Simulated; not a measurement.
# Al2H2 (singlet): trial inputs and their diagnosis at angle Al2–Al1–H3 = 180.0°

3 inputs are run for Al2H2 (singlet) as typed; the log has to tell whether the result can be used and what must change.

Program: an electronic-structure code, Gaussian basis. Level of theory: the settings change from run to run. These are calculated values, not measurements.

11 further runs of the same task are left out: 2 for a mislabelled method, 7 that didn't finish, 2 set aside as unsound or not needed.

### 1 The system

The geometry derives from a PBE0/def2-TZVP stationary point (not a proven minimum). One angle is set to the value named; bond lengths are kept.

4 atoms, charge 0, spin multiplicity 1.

Atoms are counted from 1 here; the program's logs count them from 0.

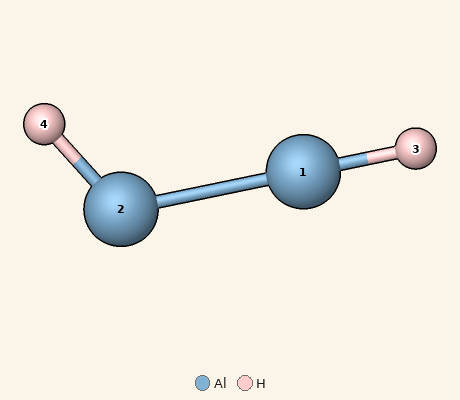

The structure; aluminium light blue, hydrogen pink; atoms are numbered from 1 in the order of the file.

### 2 Attempt 1

File in.yaml:

```yaml
crystal:
  periodic: [false, false, false]
  atoms:
    - {symbol: Al, position_ang: [0.000000, 0.536536, 1.187511]}
    - {symbol: Al, position_ang: [0.000000, -0.501567, -1.234085]}
    - {symbol: H, position_ang: [0.000000, 1.175773, 2.678668]}
    - {symbol: H, position_ang: [0.000000, -2.111855, -1.431936]}
basis:
  gaussian: {orbitals: 6-31G, fitting: {mean_field: def2-universal-jkfit}}
magnetization: {spin_polarized: false}
correlation: {method: dmrg, electrons: outside_noble_gas}
```

Started as:

```
$ dft run in.yaml --threads 1 --pin off --events-out ev --progress --plain --max-ram 2393MiB
```

The program printed:

```text
Error: YAML parse error: error: line 11 column 23: unknown variant `dmrg`, expected one of mp2, rpa, ccsd, ccsd_t, bccd, bccd_t, ccsdt, ccsdt_q, ccsdt_q_b, ccsdtq, fci, sc_nevpt2, fic_nevpt4_sd, fic_mrcisd_q, fic_mrcisd_q_relaxed
  --> <input>:11:23
   |
 9 |   gaussian: {orbitals: 6-31G, fitting: {mean_field: def2-universal-jkfit}}
10 | magnetization: {spin_polarized: false}
11 | correlation: {method: dmrg, electrons: outside_noble_gas}
   |                       ^ unknown variant `dmrg`, expected one of mp2, rpa, ccsd, ccsd_t, bccd, bccd_t, ccsdt, ccsdt_q, ccsdt_q_b, ccsdtq, fci, sc_nevpt2, fic_nevpt4_sd, fic_mrcisd_q, fic_mrcisd_q_relaxed
```

Wall time 0.03 s (1 thread of Arm Neoverse V1, shared host).

Diagnosis: The run was refused. The method's name isn't one that the program knows. To mend it, name one from the list in the message.

### 3 Attempt 2

File in.yaml:

```yaml
crystal:
  periodic: [false, false, false]
  atoms:
    - {symbol: Al, position_ang: [0.000000, 0.536536, 1.187511]}
    - {symbol: Al, position_ang: [0.000000, -0.501567, -1.234085]}
    - {symbol: H, position_ang: [0.000000, 1.175773, 2.678668]}
    - {symbol: H, position_ang: [0.000000, -2.111855, -1.431936]}
basis:
  gaussian: {orbitals: "6-31G*"}
magnetization: {spin_polarized: false}
correlation: {method: afqmc, electrons: outside_noble_gas}
```

Launched as before.

The program printed:

```text
Error: YAML parse error: error: line 11 column 23: unknown variant `afqmc`, expected one of mp2, rpa, ccsd, ccsd_t, bccd, bccd_t, ccsdt, ccsdt_q, ccsdt_q_b, ccsdtq, fci, sc_nevpt2, fic_nevpt4_sd, fic_mrcisd_q, fic_mrcisd_q_relaxed
  --> <input>:11:23
   |
 9 |   gaussian: {orbitals: "6-31G*"}
10 | magnetization: {spin_polarized: false}
11 | correlation: {method: afqmc, electrons: outside_noble_gas}
   |                       ^ unknown variant `afqmc`, expected one of mp2, rpa, ccsd, ccsd_t, bccd, bccd_t, ccsdt, ccsdt_q, ccsdt_q_b, ccsdtq, fci, sc_nevpt2, fic_nevpt4_sd, fic_mrcisd_q, fic_mrcisd_q_relaxed
```

Wall time 0.03 s (1 thread of Arm Neoverse V1, shared host).

**Diagnosis.** The run was refused. The method's name isn't one that the program knows. To mend it, name one from the list in the message.

### 4 Attempt 3

File in.yaml:

```yaml
crystal:
  periodic: [false, false, false]
  atoms:
    - {symbol: Al, position_ang: [0.000000, 0.536536, 1.187511]}
    - {symbol: Al, position_ang: [0.000000, -0.501567, -1.234085]}
    - {symbol: H, position_ang: [0.000000, 1.175773, 2.678668]}
    - {symbol: H, position_ang: [0.000000, -2.111855, -1.431936]}
basis:
  gaussian: {orbitals: 6-31G}
correlation: {active_space: {window: {electrons: 2, orbitals: 2}, states: [{multiplicity: 1, irrep: T2g, weights: [1]}]}}
```

Same command.

The program printed:

```text
Functional definition: HF
  name "HF"
  cite "Fock, Z. Phys. 61, 126 (1930) doi:10.1007/BF01340294"
  parent pbe
  exchange = exact_x
  correlation = 0
the irreps are read with x along [0.000, 1.000, 0.000], y along [0.000, 0.000, 1.000] and z along [1.000, 0.000, 0.000] of the geometry given
601 factors; integrals over basis functions are off by at most 9.8e-8 eV
mean field evaluation 1: about -13192.4306 eV, gradient 8.3e0 eV
mean field evaluation 2: about -13192.4328 eV, gradient 8.3e0 eV
mean field evaluation 4: about -13193.0337 eV, gradient 9.3e-1 eV
mean field evaluation 8: about -13193.0716 eV, gradient 1.1e-2 eV
mean field evaluation 16: about -13191.5133 eV, gradient 8.0e-2 eV
mean field evaluation 32: about -13192.8933 eV, gradient 2.1e0 eV
mean field -13193.07161182 eV, -484.8364391493 hartree, gradient 2.4e-6 eV, S^2 0.000000; 5 other end points of the search recorded, 0 dependent functions left out
reference -13193.07161182 eV, -484.8364391493 hartree; 14, 14 occupied and 16, 16 virtual orbitals, 601 factors
Error: the irrep T2g is not accepted for these orbitals, which take A', A'', or 1 to 2
```

Run time: 0.39 s. Hardware: 1 thread of Arm Neoverse V1, shared host.

Diagnosis: The run stopped with an error. The symmetry label isn't in the molecule's group. Fix: name an irrep that the log lists.

### 5 Summary

```csv
attempt,level,ended,cause,time
1,'dmrg'/6-31G,refused,the method's name isn't one that the program knows,0.03 s
2,'afqmc'/6-31G*,refused,the method's name isn't one that the program knows,0.03 s
3,"CASSCF(2,2)/6-31G",stopped by an error,the symmetry label isn't in the molecule's group,0.39 s
```

2 refused, 1 stopped by an error.
